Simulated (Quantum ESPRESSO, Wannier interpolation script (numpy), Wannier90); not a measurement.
# Rh: spin Hall conductivity from Wannier functions, part 3 of 3

How well does Rh turn a charge current into a spin current?

Quantum ESPRESSO and Wannier90; PBE, plane waves, spinors with spin–orbit coupling; Wannier interpolation.

So far. Step 8 (Interpolation on dense meshes): The model follows the run's bands within 1.5 eV of the Fermi energy to 16 meV r.m.s. and 105 meV at worst, inside the 50 and 400 meV that were set as limits. Step 8 (Interpolation on dense meshes): On the meshes from coarse to fine the spin Hall component z:xy at 300 K reads 1007, 1015 and 1016 (hbar/e) S/cm. The last step changes it by under 1 %, so at the Fermi energy the sum has settled for this model.

The database entry behind the starting cell differs from later determinations by our own check (an axis about 0.2 % short against later determinations), so it need not match the best structure at ambient conditions.

## 9. Spin Hall conductivity by postw90

Level of this step: PBE plane-wave DFT on spinors with spin-orbit coupling, PseudoDojo norm-conserving fully relativistic potentials; Wannier interpolation, rigid bands, intrinsic parts (Wannier90).

postw90 gives one component by its own formula, as a check of size and sign.

w.win reads:

```
(the same file with)
berry = true
berry_task = shc
shc_method = qiao
berry_kmesh = 30 30 30
shc_alpha = 1
shc_beta = 2
shc_gamma = 3
kubo_adpt_smr = false
kubo_smr_fixed_en_width = 0.05
fermi_energy_min = 21.7923
fermi_energy_max = 23.7923
fermi_energy_step = 0.1
```

Launch:

```
$ OMP_NUM_THREADS=1 mpirun -n 4 postw90.x w > shc.out
```

What it wrote:

```text
[excerpt: banners, tables of k-points and intermediate centres left out]
                                    SYSTEM
                                    ------
                              Lattice Vectors (Ang)
                    a_1     0.000000   1.897850   1.897850
                    a_2     1.897850   0.000000   1.897850
                    a_3     1.897850   1.897850   0.000000
                   Unit Cell Volume:      13.67148  (Ang^3)
                        Reciprocal-Space Vectors (Ang^-1)
                    b_1    -1.655343   1.655343   1.655343
                    b_2     1.655343  -1.655343   1.655343
                    b_3     1.655343   1.655343  -1.655343
 *----------------------------------------------------------------------------*
 |   Site       Fractional Coordinate          Cartesian Coordinate (Ang)     |
 +----------------------------------------------------------------------------+
 | rh   1   0.00000   0.00000   0.00000   |    0.00000   0.00000   0.00000    |
 *----------------------------------------------------------------------------*
 *-------------------------------- POSTW90 -----------------------------------*
 |  Number of Wannier Functions               :                18             |
 |  Number of electrons per state             :                 1             |
 |  Scissor shift applied to conduction bands :             0.000             |
 |  Number of valence bands                   :       not defined             |
 |  Fermi energy     :      21 steps from   21.792 to   23.792 eV             |
 |  Output verbosity (1=low, 5=high)          :                 1             |
 |  Timing Level (1=low, 5=high)              :                 1             |
 |  Optimisation (0=memory, 3=speed)          :                 3             |
[... cut ...]
 +----------------------------------------------------------------------------+
 | Completeness relation is fully satisfied [Eq. (B1), PRB 56, 12847 (1997)]  |
 +----------------------------------------------------------------------------+
 |                  b_k Vectors (Ang^-1) and Weights (Ang^2)                  |
 |                  ----------------------------------------                  |
 |            No.         b_k(x)      b_k(y)      b_k(z)        w_b           |
 |            ---        --------------------------------     --------        |
 +----------------------------------------------------------------------------+
 |                           b_k Directions (Ang^-1)                          |
 |                           -----------------------                          |
 |            No.           x           y           z                         |
 |            ---        --------------------------------                     |
 +----------------------------------------------------------------------------+
 Reading restart information from file w.chk :
 written on   at 21:47:29 ... done
 Reading overlaps from w.mmn in get_AA_R
 Reading spin matrices from w.spn in get_SS_R : Created
 Reading spin matrices from w.spn in get_SHC_R : Created
 Reading overlaps from w.mmn in get_SHC_R
 Properties calculated in module  b e r r y
   * Spin Hall Conductivity
     Qiao's SHC (Phys.Rev.B 98.214402)
     Fermi energy scan
 Calculation started
 Interpolation grid: 30 30 30
 Using fixed smearing
       fixed smearing width    0.050 eV
 Output data files related to Spin Hall conductivity:
   * w-shc-fermiscan.dat
 All done: postw90 exiting
```

T = 0 K, mesh [30, 30, 30]. The spin Hall conductivity, z:xy by shift of the Fermi energy, zero at the Fermi energy typed for the model:

```
shift of the Fermi energy (eV)  spin Hall conductivity, z:xy ((hbar/e) S/cm)
                        -1.000                                          -270
                        -0.900                                         -90.8
                        -0.800                                          -303
                        -0.700                                          29.7
                        -0.600                                          84.2
                        -0.500                                           234
                        -0.400                                           262
                        -0.300                                           436
                        -0.200                                           412
                        -0.100                                           778
                         0.000                                          1003
                         0.100                                          1349
                         0.200                                           935
                         0.300                                          1223
                         0.400                                          1484
                         0.500                                          2478
                         0.600                                          1914
                         0.700                                          1119
                         0.800                                           675
                         0.900                                           611
                         1.000                                           473
```

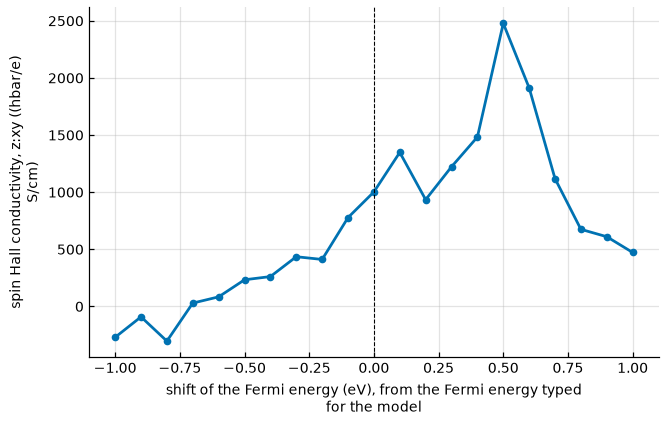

Spin Hall conductivity, z:xy, plotted against shift of the Fermi energy.

The scan is centred on the Fermi energy typed for the model. At zero temperature and on this coarse mesh it is a rough check: at zero shift it gives 1003, and the dense sum at 300 K gave 1016 for this component, at a Fermi energy moved by +58 meV. The two also damp close pairs of states differently (0.05 and 0.02 eV), which matters where spin–orbit splittings are that small.

## 10. By hand

The volume an atom is 13.67 Å³, and its cube root, d = 2.39 Å, serves as a length scale. One conductance quantum over that length gives (e²/h)/d = 3.874×10⁻⁵ S / 2.39×10⁻⁸ cm = 1621 S/cm. The computed 1016 (ħ/e) × S/cm is 0.63 of that. For a sample with a resistivity of 50 μΩ cm (σ = 2×10⁴ S/cm, a value assumed for the example) the spin Hall angle, θ = (2e/ħ) σ_s/σ, would be 2 × 1016/20000 = 10 %; authors who leave out the factor 2 quote half of that.

## 11. What came out

| Item | Value |
| --- | --- |
| spin Hall conductivity z:xy (spin:current,field) at 300 K | 1016 (hbar/e) S/cm |
| Wannier functions | 18, miss along the path 16 meV r.m.s. near the Fermi energy |

What this shows: The spin Hall conductivity z:xy is 1016 (hbar/e) S/cm, a sizeable value. Within ±1.0 eV this spin Hall component is largest in size, about 1480, with the Fermi energy shifted by 0.25 eV, and it changes sign in that range; away from zero shift the mesh wasn't checked. Along the transition series the intrinsic spin Hall conductivity tends to be negative up to about seven s and d electrons an atom and positive beyond, following the sign of L·S. This crystal has 9, and its sign follows the trend. Only the intrinsic part is computed; wherever there are carriers, scattering adds side-jump and skew parts of either sign.

[Logs and program files are shortened in this print: banners, set-up blocks, solver, clock and traceback lines can be left out without a mark of their own.]

[Logs are printed without paths, hosts, clocks, repeated set-up lines and the standing remarks that a program may print on its own settings, such as how far it seeks lower states.]

[Hosts, paths, dates, database ids (printed as entryN), source tags and the programs' standing remarks are cut or masked in the printed files.]

[Where a cell is said to come from a database of computed structures, the database is the Materials Project.]

[Lattice constants of own cells that a recipe calls measured were typed without a cited source.]

[This study's Quantum ESPRESSO runs used version 7.5.]
